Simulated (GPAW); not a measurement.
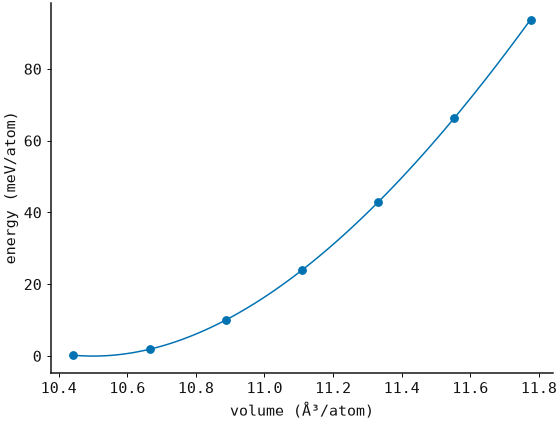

Plotted: energy against volume.

How it was computed, with GPAW 26.7.0: PAW DFT in plane waves, on a grid or in atomic orbitals, collinear spins; energies at scaled volumes of the given cell, shape and fractions fixed, counted from the fit's minimum, third-order Birch-Murnaghan fit. Level: PBEsol, collinear spin.

For which of these solids was it computed?
A. CoCN, R3m (No. 160)
B. CoGe, P2_13 (No. 198)
C. SiNi₃, Pm-3m (No. 221)

Answer. C, SiNi₃: energy from 0.24 meV/atom to 93.75 meV/atom, V0 10.5 Å³/atom, B0 242 GPa. The others give: CoGe, energy from 0.01 meV/atom to 30.31 meV/atom, V0 12 Å³/atom, B0 204 GPa; CoCN, energy from 0.55 meV/atom to 54.92 meV/atom, V0 7.956 Å³/atom, B0 314 GPa.

For CoCN, limits of the calculation: shape and atomic fractions are frozen while scaling, which makes layered, chain and framework solids too stiff.

For CoGe, limits of the calculation: shape and atomic fractions are frozen while scaling, which makes layered, chain and framework solids too stiff.

For SiNi₃, limits of the calculation: nickel data set pressure off other codes.

Run times: 3 timed runs behind this (PBEsol equation of state; inputs of 3 to 8 atoms) took 7 to 13 min of wall time each, on 1 to 4 threads or MPI ranks of Arm Neoverse V2 or Intel Xeon 6975P-C (Granite Rapids). The hosts were shared with other jobs.
